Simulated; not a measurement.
# CHClGe (singlet): PBE0, B3LYP over a scan of the distance Ge2–Cl3, cc-pVDZ

How well do these functionals follow the top wave-function level for CHClGe (singlet) over a scan of the distance Ge2–Cl3?

Program: an electronic-structure code, Gaussian basis. Level of theory: cc-pVDZ, all electrons in the functionals. These are calculated values, not measurements.

The runs, in order: PBE0, B3LYP, at 1.738 Å; 1.904 Å; 2.126 Å; 2.389 Å; 2.577 Å; 2.896 Å; 3.399 Å; 4.031 Å; 4.564 Å; 5.833 Å; 7.268 Å.

32 further runs of the same task are left out: 30 that didn't finish, 2 set aside as unsound or not needed.

### 1 The system

The geometry derives from a PBE0/def2-TZVP stationary point (not a proven minimum). One bond is set to the value named and the two fragments are kept rigid. No spin-orbit coupling is included. The filled d shell of Ge may be among the frozen orbitals whatever the setting's name suggests; the logs give the count.

4 atoms, charge 0, spin multiplicity 1.

Atoms are counted from 1 here; the program's logs count them from 0.

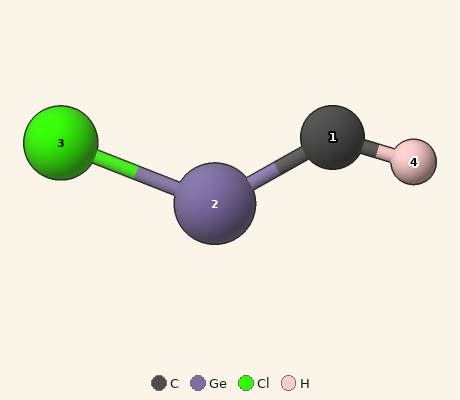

The geometry (carbon dark grey, germanium purple, chlorine green, hydrogen pink); atoms are numbered from 1 in the order of the file.

No dispersion term is added. B3LYP takes the VWN-RPA correlation.

The geometry shown and the zero of energy belong to the point 2.126 Å. The yardstick, UCCSD(T), and other wave-function levels (R restricted, U unrestricted, valence and pair active spaces) come from earlier runs.

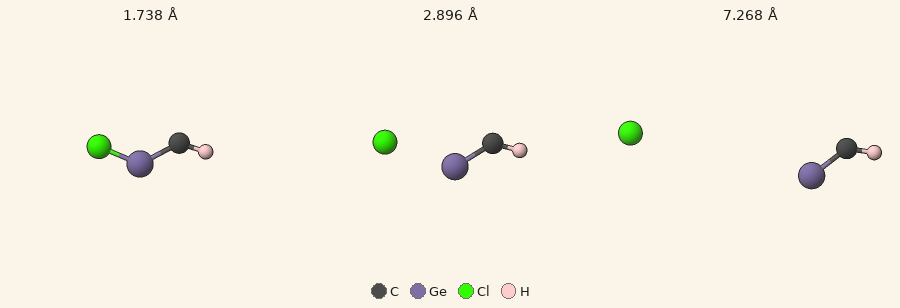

Three points of the scan; sticks are drawn by distance.

### 2 PBE0, 1.738 Å

File in.yaml:

```yaml
crystal:
  periodic: [false, false, false]
  atoms:
    - {symbol: C, position_ang: [0.000000, -0.818462, 1.718404]}
    - {symbol: Ge, position_ang: [0.000000, 0.232437, 0.336737]}
    - {symbol: Cl, position_ang: [0.000000, -0.180534, -1.351486]}
    - {symbol: H, position_ang: [0.000000, -0.648302, 2.792220]}
basis:
  gaussian: {orbitals: cc-pVDZ}
magnetization: {spin_polarized: true, initial_magnetization: 0}
hamiltonian: {xc: {name: PBE0}}
output: {orbitals: {seedname: orbitals}}
```

Launch:

```sh
$ dft run in.yaml --threads 1 --pin off --events-out ev --progress --plain --max-ram 2393MiB
```

The program printed (excerpt; [...] marks lines left out):

```text
Functional definition: PBE0
  name "PBE0"
  cite "Adamo & Barone, J. Chem. Phys. 110, 6158 (1999) doi:10.1063/1.478522"
  cite "Perdew, Burke & Ernzerhof, Phys. Rev. Lett. 77, 3865 (1996) doi:10.1103/PhysRevLett.77.3865"
  parent pbe
[...]
705 factors; integrals over basis functions are off by at most 6.9e-4 eV
[...]
mean field -70075.20852978 eV, -2575.2164147873 hartree, gradient 8.4e-6 eV, S^2 0.132519; 4 other end points of the search recorded, 0 dependent functions left out
reference -70075.20854987 eV, -2575.2164155254 hartree; 28, 28 occupied and 36, 36 virtual orbitals, 705 factors
Total energy: -70075.20854987 eV, -2575.2164155254 hartree
```

Wall time 7 s (1 thread of Intel Xeon Platinum 8488C, shared host).

From the report: ⟨S²⟩ of the determinant 0.133 (pure singlet: 0.00).

### 3 PBE0, 1.904 Å

File in.yaml:

```yaml
crystal:
  periodic: [false, false, false]
  atoms:
    - {symbol: C, position_ang: [0.000000, -0.806915, 1.765606]}
    - {symbol: Ge, position_ang: [0.000000, 0.243984, 0.383939]}
    - {symbol: Cl, position_ang: [0.000000, -0.208432, -1.465530]}
    - {symbol: H, position_ang: [0.000000, -0.636755, 2.839422]}
basis:
  gaussian: {orbitals: cc-pVDZ}
magnetization: {spin_polarized: true, initial_magnetization: 0}
hamiltonian: {xc: {name: PBE0}}
output: {forces: true, orbitals: {seedname: orbitals}}
```

Launched as before.

The program printed:

```text
Functional definition: PBE0
  name "PBE0"
  cite "Adamo & Barone, J. Chem. Phys. 110, 6158 (1999) doi:10.1063/1.478522"
  cite "Perdew, Burke & Ernzerhof, Phys. Rev. Lett. 77, 3865 (1996) doi:10.1103/PhysRevLett.77.3865"
  parent pbe
  parameter a = 0.25
  parameter kappa = 0.804
  parameter beta = 0.06672455060314922
  exchange = (1 - a)*pbe_x(kappa = kappa, mu = beta*pi^2/3) + a*exact_x
  correlation = pbe_c(beta = beta)
703 factors; integrals over basis functions are off by at most 6.9e-4 eV
mean field evaluation 1: about -70065.6668 eV, gradient 4.3e1 eV
mean field evaluation 2: about -70021.3263 eV, gradient 7.6e1 eV
mean field evaluation 4: about -70077.0203 eV, gradient 4.2e0 eV
mean field evaluation 8: about -70077.1677 eV, gradient 4.0e-1 eV
mean field evaluation 16: about -70077.1687 eV, gradient 4.6e-5 eV
mean field evaluation 32: about -70077.1788 eV, gradient 8.8e-6 eV
mean field evaluation 64: about -70076.0729 eV, gradient 4.4e0 eV
mean field -70077.17876619 eV, -2575.2888196397 hartree, gradient 2.9e-6 eV, S^2 0.167802; 7 other end points of the search recorded, 0 dependent functions left out
the calculation of the forces begins
reference -70077.17878634 eV, -2575.2888203801 hartree; 28, 28 occupied and 36, 36 virtual orbitals, 703 factors
Total energy: -70077.17878634 eV, -2575.2888203801 hartree
Atom 0 at     0.000000    -0.806915     1.765606 Å, force    -0.000000     0.049444    -0.206052 eV/Å
Atom 1 at     0.000000     0.243984     0.383939 Å, force     0.000000     1.504513     6.678310 eV/Å
Atom 2 at     0.000000    -0.208432    -1.465530 Å, force    -0.000000    -1.566555    -6.818132 eV/Å
Atom 3 at     0.000000    -0.636755     2.839422 Å, force     0.000000     0.012598     0.345874 eV/Å
Dipole moment:    -0.000000     0.196291    -0.120410 e Å
```

It took 15 s on 1 thread of Intel Xeon Platinum 8488C, shared host.

From the report: ⟨S²⟩ of the determinant 0.168 (pure singlet: 0.00).

### 4 PBE0, 2.126 Å

File in.yaml:

```yaml
crystal:
  periodic: [false, false, false]
  atoms:
    - {symbol: C, position_ang: [0.000000, -0.791461, 1.828783]}
    - {symbol: Ge, position_ang: [0.000000, 0.259438, 0.447116]}
    - {symbol: Cl, position_ang: [0.000000, -0.245771, -1.618173]}
    - {symbol: H, position_ang: [0.000000, -0.621301, 2.902599]}
basis:
  gaussian: {orbitals: cc-pVDZ}
magnetization: {spin_polarized: true, initial_magnetization: 0}
hamiltonian: {xc: {name: PBE0}}
output: {forces: true, orbitals: {seedname: orbitals}}
```

The command is unchanged.

The program printed:

```text
Functional definition: PBE0
  name "PBE0"
  cite "Adamo & Barone, J. Chem. Phys. 110, 6158 (1999) doi:10.1063/1.478522"
  cite "Perdew, Burke & Ernzerhof, Phys. Rev. Lett. 77, 3865 (1996) doi:10.1103/PhysRevLett.77.3865"
  parent pbe
  parameter a = 0.25
  parameter kappa = 0.804
  parameter beta = 0.06672455060314922
  exchange = (1 - a)*pbe_x(kappa = kappa, mu = beta*pi^2/3) + a*exact_x
  correlation = pbe_c(beta = beta)
700 factors; integrals over basis functions are off by at most 6.9e-4 eV
mean field evaluation 1: about -70067.1500 eV, gradient 4.2e1 eV
mean field evaluation 2: about -70023.7336 eV, gradient 7.5e1 eV
mean field evaluation 4: about -70077.6533 eV, gradient 5.3e0 eV
mean field evaluation 8: about -70077.8594 eV, gradient 8.9e-1 eV
mean field evaluation 16: about -70077.8648 eV, gradient 2.1e-4 eV
mean field evaluation 32: about -70077.8806 eV, gradient 7.2e-5 eV
mean field evaluation 64: about -70076.9484 eV, gradient 3.6e0 eV
mean field -70077.88451904 eV, -2575.3147555785 hartree, gradient 1.8e-6 eV, S^2 0.273080; 7 other end points of the search recorded, 0 dependent functions left out
the calculation of the forces begins
reference -70077.88453919 eV, -2575.3147563192 hartree; 28, 28 occupied and 36, 36 virtual orbitals, 700 factors
Total energy: -70077.88453919 eV, -2575.3147563192 hartree
Atom 0 at     0.000000    -0.791461     1.828783 Å, force     0.000000    -0.580890     0.026063 eV/Å
Atom 1 at     0.000000     0.259438     0.447116 Å, force     0.000000     0.723533     0.006149 eV/Å
Atom 2 at     0.000000    -0.245771    -1.618173 Å, force    -0.000000    -0.220350    -0.419897 eV/Å
Atom 3 at     0.000000    -0.621301     2.902599 Å, force    -0.000000     0.077707     0.387685 eV/Å
Dipole moment:    -0.000000     0.185237     0.160732 e Å
```

Wall time 13 s (1 thread of Intel Xeon Platinum 8488C, shared host).

From the report: ⟨S²⟩ of the determinant 0.273 (pure singlet: 0.00).

### 5 PBE0, 2.389 Å

File in.yaml:

```yaml
crystal:
  periodic: [false, false, false]
  atoms:
    - {symbol: C, position_ang: [0.000000, -0.773181, 1.903514]}
    - {symbol: Ge, position_ang: [0.000000, 0.277718, 0.521847]}
    - {symbol: Cl, position_ang: [0.000000, -0.289939, -1.798732]}
    - {symbol: H, position_ang: [0.000000, -0.603021, 2.977330]}
basis:
  gaussian: {orbitals: cc-pVDZ}
magnetization: {spin_polarized: true, initial_magnetization: 0}
hamiltonian: {xc: {name: PBE0}}
output: {forces: true, orbitals: {seedname: orbitals}}
```

Launched as before.

The program printed:

```text
Functional definition: PBE0
  name "PBE0"
  cite "Adamo & Barone, J. Chem. Phys. 110, 6158 (1999) doi:10.1063/1.478522"
  cite "Perdew, Burke & Ernzerhof, Phys. Rev. Lett. 77, 3865 (1996) doi:10.1103/PhysRevLett.77.3865"
  parent pbe
  parameter a = 0.25
  parameter kappa = 0.804
  parameter beta = 0.06672455060314922
  exchange = (1 - a)*pbe_x(kappa = kappa, mu = beta*pi^2/3) + a*exact_x
  correlation = pbe_c(beta = beta)
700 factors; integrals over basis functions are off by at most 6.9e-4 eV
mean field evaluation 1: about -70067.6301 eV, gradient 4.0e1 eV
mean field evaluation 2: about -70025.3075 eV, gradient 7.5e1 eV
mean field evaluation 4: about -70077.0641 eV, gradient 8.1e0 eV
mean field evaluation 8: about -70077.5357 eV, gradient 3.7e-1 eV
mean field evaluation 16: about -70077.5366 eV, gradient 5.4e-5 eV
mean field evaluation 32: about -70077.6015 eV, gradient 1.3e-5 eV
mean field evaluation 64: about -70077.4760 eV, gradient 1.5e0 eV
mean field -70077.60150269 eV, -2575.3043549194 hartree, gradient 7.3e-6 eV, S^2 0.466219; 7 other end points of the search recorded, 0 dependent functions left out
the calculation of the forces begins
reference -70077.60152302 eV, -2575.3043556667 hartree; 28, 28 occupied and 36, 36 virtual orbitals, 700 factors
Total energy: -70077.60152302 eV, -2575.3043556667 hartree
Atom 0 at     0.000000    -0.773181     1.903514 Å, force     0.000000    -1.069422     0.424481 eV/Å
Atom 1 at     0.000000     0.277718     0.521847 Å, force     0.000000     0.697517    -2.892281 eV/Å
Atom 2 at     0.000000    -0.289939    -1.798732 Å, force    -0.000000     0.296438     2.042244 eV/Å
Atom 3 at     0.000000    -0.603021     2.977330 Å, force    -0.000000     0.075467     0.425557 eV/Å
Dipole moment:    -0.000000     0.198251     0.490322 e Å
```

Run time: 13 s. Hardware: 1 thread of Intel Xeon Platinum 8488C, shared host.

From the report: ⟨S²⟩ of the determinant 0.466 (pure singlet: 0.00).

From 2.126 Å: +27.3 kJ/mol.

### 6 PBE0, 2.577 Å

File in.yaml:

```yaml
crystal:
  periodic: [false, false, false]
  atoms:
    - {symbol: C, position_ang: [0.000000, -0.760104, 1.956971]}
    - {symbol: Ge, position_ang: [0.000000, 0.290795, 0.575304]}
    - {symbol: Cl, position_ang: [0.000000, -0.321534, -1.927891]}
    - {symbol: H, position_ang: [0.000000, -0.589944, 3.030787]}
basis:
  gaussian: {orbitals: cc-pVDZ}
magnetization: {spin_polarized: true, initial_magnetization: 0}
hamiltonian: {xc: {name: PBE0}}
output: {orbitals: {seedname: orbitals}}
```

Same command.

The program printed (excerpt; [...] marks lines left out):

```text
Functional definition: PBE0
  name "PBE0"
  cite "Adamo & Barone, J. Chem. Phys. 110, 6158 (1999) doi:10.1063/1.478522"
  cite "Perdew, Burke & Ernzerhof, Phys. Rev. Lett. 77, 3865 (1996) doi:10.1103/PhysRevLett.77.3865"
  parent pbe
[...]
700 factors; integrals over basis functions are off by at most 6.9e-4 eV
[...]
mean field -70077.16652795 eV, -2575.2883698928 hartree, gradient 1.8e-5 eV, S^2 0.577750; 10 other end points of the search recorded, 0 dependent functions left out
reference -70077.16654856 eV, -2575.2883706501 hartree; 28, 28 occupied and 36, 36 virtual orbitals, 700 factors
Total energy: -70077.16654856 eV, -2575.2883706501 hartree
```

Run time: 17 s. Hardware: 1 thread of Intel Xeon Platinum 8488C, shared host.

From the report: ⟨S²⟩ of the determinant 0.578 (pure singlet: 0.00). The determinant is far from a pure spin state, so its energy mixes those of several spin states (harmless only where they are near-degenerate, as at dissociation).

From 2.126 Å: +69.3 kJ/mol.

### 7 PBE0, 2.896 Å

File in.yaml:

```yaml
crystal:
  periodic: [false, false, false]
  atoms:
    - {symbol: C, position_ang: [0.000000, -0.737915, 2.047677]}
    - {symbol: Ge, position_ang: [0.000000, 0.312984, 0.666010]}
    - {symbol: Cl, position_ang: [0.000000, -0.375144, -2.147048]}
    - {symbol: H, position_ang: [0.000000, -0.567755, 3.121493]}
basis:
  gaussian: {orbitals: cc-pVDZ}
magnetization: {spin_polarized: true, initial_magnetization: 0}
hamiltonian: {xc: {name: PBE0}}
output: {forces: true, orbitals: {seedname: orbitals}}
```

The command is unchanged.

The program printed:

```text
Functional definition: PBE0
  name "PBE0"
  cite "Adamo & Barone, J. Chem. Phys. 110, 6158 (1999) doi:10.1063/1.478522"
  cite "Perdew, Burke & Ernzerhof, Phys. Rev. Lett. 77, 3865 (1996) doi:10.1103/PhysRevLett.77.3865"
  parent pbe
  parameter a = 0.25
  parameter kappa = 0.804
  parameter beta = 0.06672455060314922
  exchange = (1 - a)*pbe_x(kappa = kappa, mu = beta*pi^2/3) + a*exact_x
  correlation = pbe_c(beta = beta)
701 factors; integrals over basis functions are off by at most 7.0e-4 eV
mean field evaluation 1: about -70067.6039 eV, gradient 3.7e1 eV
mean field evaluation 2: about -70030.8784 eV, gradient 7.1e1 eV
mean field evaluation 4: about -70074.1509 eV, gradient 1.6e1 eV
mean field evaluation 8: about -70076.2066 eV, gradient 7.6e-1 eV
mean field evaluation 16: about -70076.2107 eV, gradient 3.4e-4 eV
mean field evaluation 32: about -70076.3963 eV, gradient 3.5e-3 eV
mean field evaluation 64: about -70076.3233 eV, gradient 2.2e-2 eV
mean field evaluation 96: about -70076.2056 eV, gradient 4.2e-1 eV
mean field -70076.39630773 eV, -2575.2600648216 hartree, gradient 1.9e-7 eV, S^2 0.714603; 10 other end points of the search recorded, 0 dependent functions left out
the calculation of the forces begins
reference -70076.39632867 eV, -2575.2600655913 hartree; 28, 28 occupied and 36, 36 virtual orbitals, 701 factors
Total energy: -70076.39632867 eV, -2575.2600655913 hartree
Atom 0 at     0.000000    -0.737915     2.047677 Å, force    -0.000000    -1.385347     1.091069 eV/Å
Atom 1 at     0.000000     0.312984     0.666010 Å, force     0.000000     1.050887    -3.822367 eV/Å
Atom 2 at     0.000000    -0.375144    -2.147048 Å, force    -0.000000     0.385171     2.232722 eV/Å
Atom 3 at     0.000000    -0.567755     3.121493 Å, force     0.000000    -0.050711     0.498576 eV/Å
Dipole moment:     0.000000     0.252304     1.015915 e Å
```

Wall time 18 s (1 thread of Intel Xeon Platinum 8488C, shared host).

From the report: ⟨S²⟩ of the determinant 0.715 (pure singlet: 0.00). The determinant is far from a pure spin state, so its energy mixes those of several spin states (harmless only where they are near-degenerate, as at dissociation).

From 2.126 Å: +143.6 kJ/mol.

The fields below are evaluated on a grid from the run's orbitals.

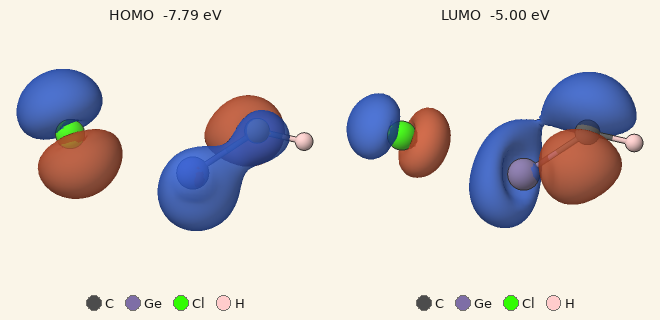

PBE0/cc-pVDZ orbitals (alpha spin) near the gap, drawn at the value that encloses 70 % of each; the two colours are the two signs.

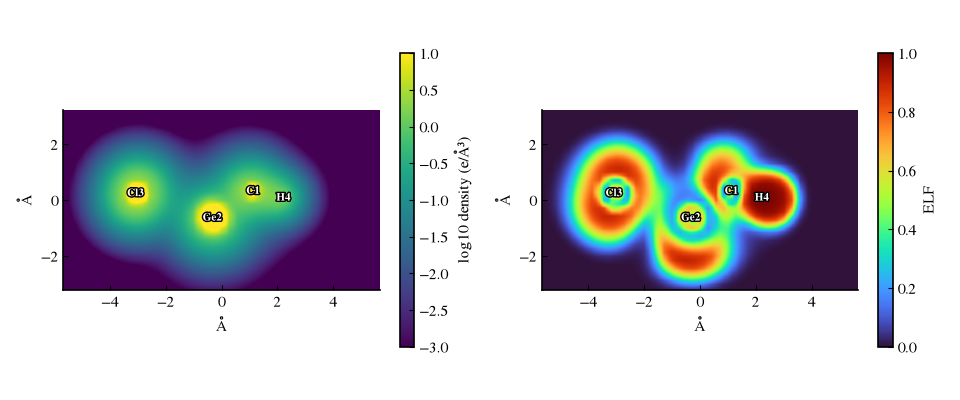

Density (left) and ELF (right) in a plane through or near 4 of the atoms.

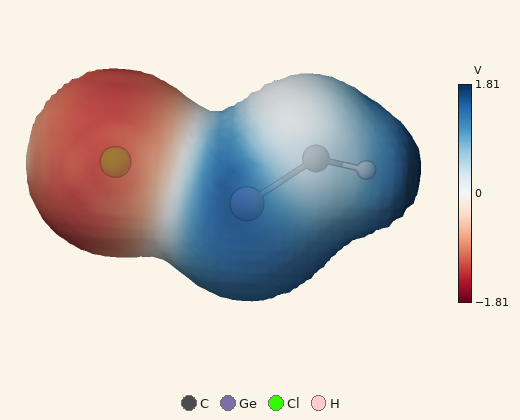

The potential that a unit positive charge feels on the 0.002 e/bohr³ surface, from -1.26 V near Cl3 to 1.81 V near H4.

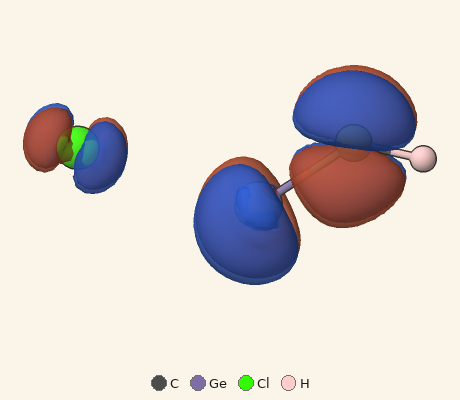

Spin density at ±0.03 e/Å³ (alpha excess blue, beta excess red).

### 8 PBE0, 3.399 Å

File in.yaml:

```yaml
crystal:
  periodic: [false, false, false]
  atoms:
    - {symbol: C, position_ang: [0.000000, -0.702929, 2.190703]}
    - {symbol: Ge, position_ang: [0.000000, 0.347970, 0.809036]}
    - {symbol: Cl, position_ang: [0.000000, -0.459677, -2.492616]}
    - {symbol: H, position_ang: [0.000000, -0.532769, 3.264519]}
basis:
  gaussian: {orbitals: cc-pVDZ}
magnetization: {spin_polarized: true, initial_magnetization: 0}
hamiltonian: {xc: {name: PBE0}}
output: {orbitals: {seedname: orbitals}}
```

Launched as before.

The program printed (excerpt; [...] marks lines left out):

```text
Functional definition: PBE0
  name "PBE0"
  cite "Adamo & Barone, J. Chem. Phys. 110, 6158 (1999) doi:10.1063/1.478522"
  cite "Perdew, Burke & Ernzerhof, Phys. Rev. Lett. 77, 3865 (1996) doi:10.1103/PhysRevLett.77.3865"
  parent pbe
[...]
702 factors; integrals over basis functions are off by at most 7.0e-4 eV
[...]
mean field -70075.65676522 eV, -2575.2328871357 hartree, gradient 3.4e-6 eV, S^2 0.926127; 17 other end points of the search recorded, 0 dependent functions left out
reference -70075.65678699 eV, -2575.2328879358 hartree; 28, 28 occupied and 36, 36 virtual orbitals, 702 factors
Total energy: -70075.65678699 eV, -2575.2328879358 hartree
```

Run time: 26 s. Hardware: 1 thread of Intel Xeon Platinum 8488C, shared host.

From the report: ⟨S²⟩ of the determinant 0.926 (pure singlet: 0.00). The determinant is far from a pure spin state, so its energy mixes those of several spin states (harmless only where they are near-degenerate, as at dissociation).

From 2.126 Å: +214.9 kJ/mol.

(Continued in part 2 of 3.)
